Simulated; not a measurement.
Run report: RbCl, geometry relaxation (part 1 of 2)

The run: geometry relaxation of RbCl (slab, 6 atoms in the cell). Method and program: DFT PBE, scalar-relativistic, plane waves, PAW, no spin polarisation.

The structure derives from an entry of the Crystallography Open Database. The input holds or restrains some coordinates. Forces given for the steps count only the free coordinates. It belongs to a series of runs on one base structure; here: clean surface, atoms relaxed. Figures and captions count atoms from 1; the log counts them from 0 in places.

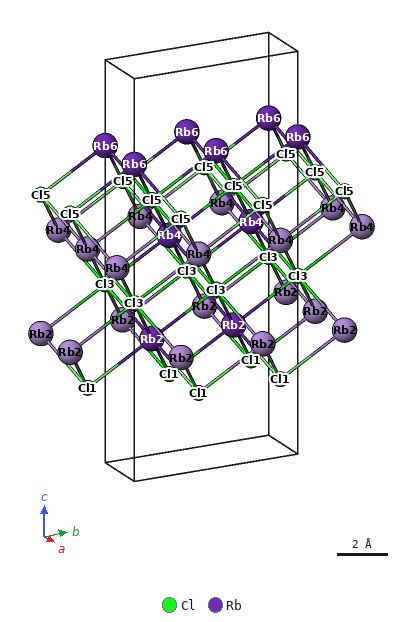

**Figure 1.** The input geometry (ball-and-stick view of the 1 × 2 repeat of the cell, with the vacuum cut short, seen slightly off an axis; neighbours outside the cell are drawn fainter; atoms are numbered from 1 in the order of the input). An atom can appear more than once, as a periodic image.

## Input
```yaml
crystal:
  lattice:
    - [4.6301352, 0.0, 0.0]
    - [-2.3150676, 4.00981471, 0.0]
    - [0.0, 0.0, 27.4512241549]
  atoms:
    - { symbol: Cl, position: [0.33333333, 0.66666667, 0.3278542315] }
    - { symbol: Rb, position: [0.66666667, 0.33333333, 0.3967125409] }
    - { symbol: Cl, position: [0.0, 0.0, 0.4655708503] }
    - { symbol: Rb, position: [0.33333333, 0.66666667, 0.5344291497] }
    - { symbol: Cl, position: [0.66666667, 0.33333333, 0.6032874591] }
    - { symbol: Rb, position: [0.0, 0.0, 0.6721457685] }
basis:
  ecutwfc: 420.0
  fft_grid_basis: typed
kpoints:
  mp_grid: { grid: [9, 9, 1] }
hamiltonian:
  xc: pbe
  pseudopotentials: { kind: paw }
scf:
  occupations: { method: gaussian, width: 0.05 }
output:
  forces: true
  eigenvalues: true
efield:
  axis: 3
  dipole_correction: true
  ramp_width: 0.04
relax:
  adjacent_minimum: "off"
  f_tol: 0.04
  max_steps: 40
  constraints: [{ sites: [0, 1, 2] }]
```

Launch command:
```bash
dft run input.yaml --threads 1 --pin off --max-ram 2211MiB --backend cpu --events-out ev --progress --plain --runs-dir out
```

## What the program printed
```
Engine: dft, aarch64-unknown-linux-gnu
Pseudopotentials: kind: paw
Pseudopotential: Cl, paw, valence charge 7, recommended cutoff 420 eV (normal), Cl.paw
Pseudopotential: Rb, paw, valence charge 9, recommended cutoff 420 eV (normal), Rb.paw
Functional definition: PBE
  parameter kappa = 0.804
  parameter beta = 0.06672455060314922
  exchange = pbe_x(kappa = kappa, mu = beta*pi^2/3)
  correlation = pbe_c(beta = beta)
Crystal: 6 atoms, lattice volume = 509.659 Å³
Basis set: ecut = 420 eV, 10021 PW (Γ), exchange–correlation on 64×64×384 points (8 copies of the dense FFT grid, shifted against one another)
Bands: 30, of which v1, the nominal top of the filled ones, is band 24 counted from 1 (23 counted from 0)
Symmetry: 6 space group operations
Space group: P3m1 (ITA 156), of the structure as read, at distance tolerance 8.0e-5 Å
k-points: 12 of 81 (time reversal used)
Non-local potential: Cl, projectors of the file, l = 0: 2, l = 1: 2, l = 2: 2
Non-local potential: Rb, projectors of the file, l = 0: 3, l = 1: 2, l = 2: 2
PAW form: soft (Blöchl's): semilocal exchange-correlation on the pseudo side does not see the compensation charge
PAW one-centre angular grid: Cl, 110 points (default); XC on 64 Gauss nodes
PAW one-centre angular grid: Rb, 110 points (default); XC on 64 Gauss nodes
Initial density: superposition of atomic densities (neutral atoms: chi_scale 0, normalization atom), corrected by the library's trained network
Initial wavefunctions: pseudopotential atomic-orbital guess
Functional: x = pbe(κ = 0.804, μ = 0.2195149727645171), c = pbe(β = 0.06672455060314922)
SCF iter   1: F=—  HF=-13049.610374 eV  |F-HF|=—  |Δ(HF+E_count)|=         —  Δρ=3.23e-3  dr2=1.20e0  ethr=1.77e-3  p=0.551 e·Å  D=1.96e-1 V/Å  ΔV_dip=-5.37 eV  dr2_dipole=8.89e-1  V_vac-E_F(+/−)=3.16/8.54 eV  ⟨swp⟩=15.4  Hψ=2610  notcnv=0  defer=5
efield: sawtooth ramp at fractional position 0.9800 (placed from the atoms, in the widest stretch of the axis that holds none; the zero of the levels goes with the place), width 0.0400; the density the first Hamiltonian is built on has a dipole p = 0.551 e·Å; the dipole correction subtracts the counter field D = 1.96e-1 V/Å, which shifts the + side's vacuum level by -5.37 eV against the − side's; the planar-averaged density in the ramp window peaks in size at 3.4e-6 e/Å³
preconditioner: auto → LDOS  [insulator: Δε(μ)=0.127 eV  Ē_g=10.361 eV  σ=0.050 eV  W_gap=0.54  n_scr=70 (ndim 8)  ℏωp=10.4 eV  f_vac=0.515  D(μ)=6.69/eV (n_scr^D=12)  ε∞_Penn≈2.0  β→1.0]
SCF iter   2: F=—  HF=-13075.384979 eV  |F-HF|=—  |Δ(HF+E_count)|=    2.58e1  Δρ=7.99e-2  dr2=8.90e2  ethr=1.77e-3  p=1.403 e·Å  D=4.98e-1 V/Å  ΔV_dip=-13.68 eV  dr2_dipole=8.21e2  V_vac-E_F(+/−)=-1.84/11.83 eV  ⟨swp⟩=8.0  Hψ=1142  notcnv=0  defer=17  recentre
preconditioner: auto → Resta (q_TF=auto, 1.840 Å⁻¹)  ε∞=2.8  [insulator: Δε(μ)=0.344 eV  Ē_g=7.107 eV  σ=0.050 eV  W_gap=1.00  n_scr=70 (ndim 8)  ℏωp=9.6 eV  f_vac=0.533  D(μ)=0.00/eV (n_scr^D=0)  ε∞_Penn≈2.8  vacuum switching on, ρ_ref=3.7e-3 e/Å³  β→0.5]
SCF iter   3: F=—  HF=-13049.582314 eV  |F-HF|=—  |Δ(HF+E_count)|=    2.58e1  Δρ=2.02e-3  dr2=4.12e-1  ethr=1.77e-3  p=0.560 e·Å  D=1.99e-1 V/Å  ΔV_dip=-5.46 eV  dr2_dipole=3.18e-1  V_vac-E_F(+/−)=3.07/8.53 eV  ⟨swp⟩=5.0  Hψ=945  notcnv=0  defer=16
SCF iter   4: F=—  HF=-13049.572547 eV  |F-HF|=—  |Δ(HF+E_count)|=   9.77e-3  Δρ=1.63e-3  dr2=8.99e-2  ethr=8.58e-4  p=0.584 e·Å  D=2.07e-1 V/Å  ΔV_dip=-5.70 eV  dr2_dipole=3.24e-2  V_vac-E_F(+/−)=2.86/8.55 eV  ⟨swp⟩=1.3  Hψ=460  notcnv=0  defer=16
SCF iter   5: F=—  HF=-13049.568401 eV  |F-HF|=—  |Δ(HF+E_count)|=   4.15e-3  Δρ=9.24e-4  dr2=6.55e-2  ethr=1.87e-4  p=0.597 e·Å  D=2.12e-1 V/Å  ΔV_dip=-5.82 eV  dr2_dipole=4.33e-2  V_vac-E_F(+/−)=2.74/8.56 eV  ⟨swp⟩=2.6  Hψ=496  notcnv=0  defer=17
SCF iter   6: F=—  HF=-13049.564680 eV  |F-HF|=—  |Δ(HF+E_count)|=   3.72e-3  Δρ=4.90e-4  dr2=4.25e-3  ethr=1.36e-4  p=0.621 e·Å  D=2.20e-1 V/Å  ΔV_dip=-6.05 eV  dr2_dipole=3.82e-4  V_vac-E_F(+/−)=2.52/8.57 eV  ⟨swp⟩=2.8  Hψ=404  notcnv=0  defer=17
SCF iter   7: F=—  HF=-13049.564903 eV  |F-HF|=—  |Δ(HF+E_count)|=   2.23e-4  Δρ=7.47e-4  dr2=3.28e-3  ethr=8.85e-6  p=0.632 e·Å  D=2.25e-1 V/Å  ΔV_dip=-6.16 eV  dr2_dipole=4.57e-5  V_vac-E_F(+/−)=2.39/8.55 eV  ⟨swp⟩=2.1  Hψ=601  notcnv=0  defer=17
SCF iter   8: F=—  HF=-13049.565539 eV  |F-HF|=—  |Δ(HF+E_count)|=   6.36e-4  Δρ=6.62e-4  dr2=3.97e-2  ethr=6.83e-6  p=0.637 e·Å  D=2.26e-1 V/Å  ΔV_dip=-6.21 eV  dr2_dipole=1.95e-2  V_vac-E_F(+/−)=2.34/8.54 eV  ⟨swp⟩=1.3  Hψ=354  notcnv=0  defer=17  recentre
SCF iter   9: F=—  HF=-13049.565345 eV  |F-HF|=—  |Δ(HF+E_count)|=   1.94e-4  Δρ=4.41e-4  dr2=2.15e-2  ethr=6.83e-6  p=0.637 e·Å  D=2.26e-1 V/Å  ΔV_dip=-6.20 eV  dr2_dipole=8.98e-3  V_vac-E_F(+/−)=2.34/8.55 eV  ⟨swp⟩=1.2  Hψ=372  notcnv=0  defer=17
SCF iter  10: F=—  HF=-13049.565648 eV  |F-HF|=—  |Δ(HF+E_count)|=   3.03e-4  Δρ=5.12e-4  dr2=3.37e-2  ethr=6.83e-6  p=0.624 e·Å  D=2.22e-1 V/Å  ΔV_dip=-6.08 eV  dr2_dipole=2.84e-2  V_vac-E_F(+/−)=2.47/8.55 eV  ⟨swp⟩=2.2  Hψ=404  notcnv=0  defer=17
SCF iter  11: F=—  HF=-13049.565471 eV  |F-HF|=—  |Δ(HF+E_count)|=   1.77e-4  Δρ=1.53e-4  dr2=4.26e-4  ethr=6.83e-6  p=0.609 e·Å  D=2.16e-1 V/Å  ΔV_dip=-5.94 eV  dr2_dipole=2.15e-4  V_vac-E_F(+/−)=2.60/8.54 eV  ⟨swp⟩=2.1  Hψ=457  notcnv=0  defer=17
SCF iter  12: F=—  HF=-13049.565500 eV  |F-HF|=—  |Δ(HF+E_count)|=   2.86e-5  Δρ=4.41e-5  dr2=4.86e-5  ethr=8.88e-7  p=0.608 e·Å  D=2.16e-1 V/Å  ΔV_dip=-5.93 eV  dr2_dipole=2.34e-5  V_vac-E_F(+/−)=2.61/8.54 eV  ⟨swp⟩=1.8  Hψ=385  notcnv=0  defer=17
SCF iter  13: F=-13049.565503 eV  HF=-13049.565509 eV  |F-HF|=5.70e-6  |Δ(HF+E_count)|=   8.90e-6  Δρ=1.25e-5  dr2=4.11e-6  ethr=8.33e-8  p=0.608 e·Å  D=2.16e-1 V/Å  ΔV_dip=-5.92 eV  dr2_dipole=2.37e-6  V_vac-E_F(+/−)=2.62/8.55 eV  ⟨swp⟩=16.8  Hψ=1847  notcnv=0
SCF 1 converged in 13 iterations: F = -13049.565503 eV  dr2 = 4.11e-6
  greatest PAW one-centre occupation: 0.974 electrons in one spin orbital (limit 2), on the Rb atom at site 5 (counted from 0), in its partial waves of l = 0
relax step   1: F+E_penalty+E_count = -13049.56550284 eV  Δ(F+E_penalty+E_count) = +0.000e0 eV  max|allowed force component| = 6.239e-1 eV/Å  Δτ_max = 0.0000 Å  (13 SCF iters, dr2 threshold 4.00e-5 eV, accepted)
Initial density: handed on by an earlier stage of this run
Initial wavefunctions: those handed on with the density
iter 1 solved again at ethr=9.47e-5 eV; its pass at ethr=3.10e-3 eV (dr2=4.55e-2 eV) is discarded
SCF iter   1: F=—  HF=-13049.678278 eV  |F-HF|=—  |Δ(HF+E_count)|=         —  Δρ=1.35e-3  dr2=4.69e-2  ethr=9.47e-5  p=0.608 e·Å  D=2.16e-1 V/Å  ΔV_dip=-5.92 eV  dr2_dipole=3.40e-3  V_vac-E_F(+/−)=2.62/8.55 eV  ⟨swp⟩=1.9  Hψ=1415  notcnv=0  defer=16
efield: sawtooth ramp at fractional position 0.9800 (handed on by an earlier solve), width 0.0400; the density the first Hamiltonian is built on has a dipole p = 0.608 e·Å; the dipole correction subtracts the counter field D = 2.16e-1 V/Å, which shifts the + side's vacuum level by -5.92 eV against the − side's; the planar-averaged density in the ramp window peaks in size at 2.3e-6 e/Å³
preconditioner: auto → LDOS  [metal: Δε(μ)=0.019 eV  Ē_g=10.154 eV  σ=0.050 eV  W_gap=0.21  n_scr=70 (ndim 8)  ℏωp=10.4 eV  f_vac=0.519  D(μ)=13.33/eV (n_scr^D=96)  β→1.0]
SCF iter   2: F=—  HF=-13049.676050 eV  |F-HF|=—  |Δ(HF+E_count)|=   2.23e-3  Δρ=1.78e-3  dr2=9.31e-2  ethr=9.47e-5  p=0.609 e·Å  D=2.16e-1 V/Å  ΔV_dip=-5.93 eV  dr2_dipole=4.85e-2  V_vac-E_F(+/−)=2.61/8.55 eV  ⟨swp⟩=3.8  Hψ=699  notcnv=0  defer=16  recentre
SCF iter   3: F=—  HF=-13049.667195 eV  |F-HF|=—  |Δ(HF+E_count)|=   8.85e-3  Δρ=5.85e-4  dr2=1.56e-2  ethr=9.47e-5  p=0.610 e·Å  D=2.17e-1 V/Å  ΔV_dip=-5.94 eV  dr2_dipole=1.01e-2  V_vac-E_F(+/−)=2.60/8.55 eV  ⟨swp⟩=2.8  Hψ=630  notcnv=0  defer=16
SCF iter   4: F=—  HF=-13049.667674 eV  |F-HF|=—  |Δ(HF+E_count)|=   4.79e-4  Δρ=5.72e-4  dr2=1.09e-2  ethr=3.24e-5  p=0.612 e·Å  D=2.17e-1 V/Å  ΔV_dip=-5.97 eV  dr2_dipole=6.11e-3  V_vac-E_F(+/−)=2.58/8.55 eV  ⟨swp⟩=2.0  Hψ=385  notcnv=0  defer=16
SCF iter   5: F=—  HF=-13049.667014 eV  |F-HF|=—  |Δ(HF+E_count)|=   6.60e-4  Δρ=1.97e-4  dr2=5.27e-4  ethr=2.27e-5  p=0.614 e·Å  D=2.18e-1 V/Å  ΔV_dip=-5.99 eV  dr2_dipole=1.37e-4  V_vac-E_F(+/−)=2.57/8.55 eV  ⟨swp⟩=2.0  Hψ=424  notcnv=0  defer=16
SCF iter   6: F=—  HF=-13049.666947 eV  |F-HF|=—  |Δ(HF+E_count)|=   6.73e-5  Δρ=6.36e-5  dr2=7.32e-5  ethr=1.10e-6  p=0.614 e·Å  D=2.18e-1 V/Å  ΔV_dip=-5.99 eV  dr2_dipole=1.46e-5  V_vac-E_F(+/−)=2.56/8.55 eV  ⟨swp⟩=2.0  Hψ=512  notcnv=0  defer=16
SCF iter   7: F=—  HF=-13049.666963 eV  |F-HF|=—  |Δ(HF+E_count)|=   1.57e-5  Δρ=5.70e-5  dr2=2.80e-5  ethr=5.07e-8  p=0.614 e·Å  D=2.18e-1 V/Å  ΔV_dip=-5.98 eV  dr2_dipole=2.37e-6  V_vac-E_F(+/−)=2.57/8.55 eV  ⟨swp⟩=16.6  Hψ=2086  notcnv=0
SCF iter   8: F=-13049.666958 eV  HF=-13049.666964 eV  |F-HF|=5.88e-6  |Δ(HF+E_count)|=   1.15e-6  Δρ=1.65e-5  dr2=5.01e-6  ethr=5.07e-8  p=0.614 e·Å  D=2.18e-1 V/Å  ΔV_dip=-5.98 eV  dr2_dipole=2.16e-6  V_vac-E_F(+/−)=2.57/8.55 eV  ⟨swp⟩=8.7  Hψ=1556  notcnv=0
SCF 2 converged in 8 iterations: F = -13049.666958 eV  dr2 = 5.01e-6
relax step   2: F+E_penalty+E_count = -13049.66695806 eV  Δ(F+E_penalty+E_count) = -1.015e-1 eV  max|allowed force component| = 3.328e-1 eV/Å  Δτ_max = 0.1490 Å  (8 SCF iters, dr2 threshold 2.43e-5 eV, accepted)
SCF iter   1: F=—  HF=-13049.713797 eV  |F-HF|=—  |Δ(HF+E_count)|=         —  Δρ=1.50e-3  dr2=6.51e-2  ethr=5.13e-4  p=0.614 e·Å  D=2.18e-1 V/Å  ΔV_dip=-5.98 eV  dr2_dipole=1.27e-2  V_vac-E_F(+/−)=2.56/8.55 eV  ⟨swp⟩=4.8  Hψ=893  notcnv=0  defer=16
efield: sawtooth ramp at fractional position 0.9800 (handed on by an earlier solve), width 0.0400; the density the first Hamiltonian is built on has a dipole p = 0.614 e·Å; the dipole correction subtracts the counter field D = 2.18e-1 V/Å, which shifts the + side's vacuum level by -5.98 eV against the − side's; the planar-averaged density in the ramp window peaks in size at 3.2e-6 e/Å³
preconditioner: auto → LDOS  [metal: Δε(μ)=0.019 eV  Ē_g=10.260 eV  σ=0.050 eV  W_gap=0.21  n_scr=70 (ndim 8)  ℏωp=10.4 eV  f_vac=0.523  D(μ)=11.37/eV (n_scr^D=82)  β→1.0]
SCF iter   2: F=—  HF=-13049.712907 eV  |F-HF|=—  |Δ(HF+E_count)|=   8.90e-4  Δρ=2.01e-3  dr2=1.08e-1  ethr=1.36e-4  p=0.617 e·Å  D=2.19e-1 V/Å  ΔV_dip=-6.01 eV  dr2_dipole=4.87e-2  V_vac-E_F(+/−)=2.54/8.55 eV  ⟨swp⟩=3.4  Hψ=741  notcnv=0  defer=17
SCF iter   3: F=—  HF=-13049.699642 eV  |F-HF|=—  |Δ(HF+E_count)|=   1.33e-2  Δρ=6.07e-4  dr2=2.04e-2  ethr=1.36e-4  p=0.617 e·Å  D=2.19e-1 V/Å  ΔV_dip=-6.01 eV  dr2_dipole=1.36e-2  V_vac-E_F(+/−)=2.54/8.55 eV  ⟨swp⟩=3.2  Hψ=523  notcnv=0  defer=17
SCF iter   4: F=—  HF=-13049.700171 eV  |F-HF|=—  |Δ(HF+E_count)|=   5.29e-4  Δρ=5.77e-4  dr2=3.53e-3  ethr=4.24e-5  p=0.619 e·Å  D=2.20e-1 V/Å  ΔV_dip=-6.03 eV  dr2_dipole=3.21e-5  V_vac-E_F(+/−)=2.52/8.55 eV  ⟨swp⟩=2.0  Hψ=414  notcnv=0  defer=17
SCF iter   5: F=—  HF=-13049.699420 eV  |F-HF|=—  |Δ(HF+E_count)|=   7.51e-4  Δρ=1.25e-4  dr2=2.89e-4  ethr=7.36e-6  p=0.619 e·Å  D=2.20e-1 V/Å  ΔV_dip=-6.03 eV  dr2_dipole=1.07e-4  V_vac-E_F(+/−)=2.52/8.55 eV  ⟨swp⟩=2.0  Hψ=564  notcnv=0  defer=17
SCF iter   6: F=—  HF=-13049.699429 eV  |F-HF|=—  |Δ(HF+E_count)|=   8.31e-6  Δρ=5.12e-5  dr2=2.83e-5  ethr=6.02e-7  p=0.619 e·Å  D=2.20e-1 V/Å  ΔV_dip=-6.03 eV  dr2_dipole=4.53e-7  V_vac-E_F(+/−)=2.52/8.55 eV  ⟨swp⟩=2.0  Hψ=417  notcnv=0  defer=17
SCF iter   7: F=—  HF=-13049.699437 eV  |F-HF|=—  |Δ(HF+E_count)|=   8.32e-6  Δρ=2.56e-5  dr2=1.12e-5  ethr=1.44e-8  p=0.619 e·Å  D=2.20e-1 V/Å  ΔV_dip=-6.03 eV  dr2_dipole=2.10e-6  V_vac-E_F(+/−)=2.52/8.55 eV  ⟨swp⟩=16.8  Hψ=2096  notcnv=0
SCF iter   8: F=-13049.699437 eV  HF=-13049.699439 eV  |F-HF|=1.96e-6  |Δ(HF+E_count)|=   1.77e-6  Δρ=8.65e-6  dr2=1.80e-6  ethr=1.44e-8  p=0.618 e·Å  D=2.20e-1 V/Å  ΔV_dip=-6.03 eV  dr2_dipole=7.21e-7  V_vac-E_F(+/−)=2.52/8.55 eV  ⟨swp⟩=8.2  Hψ=1532  notcnv=0
SCF 3 converged in 8 iterations: F = -13049.699437 eV  dr2 = 1.80e-6
relax step   3: F+E_penalty+E_count = -13049.69943667 eV  Δ(F+E_penalty+E_count) = -3.248e-2 eV  max|allowed force component| = 4.971e-2 eV/Å  Δτ_max = 0.1295 Å  (8 SCF iters, dr2 threshold 6.92e-6 eV, accepted)
```

Run time: the PBE relaxation behind this (6 atoms in its input) took 3 min of wall time on one thread of Arm Neoverse N1, with a peak memory of 0.57 GiB. The host was shared with other jobs. The program was a development build.
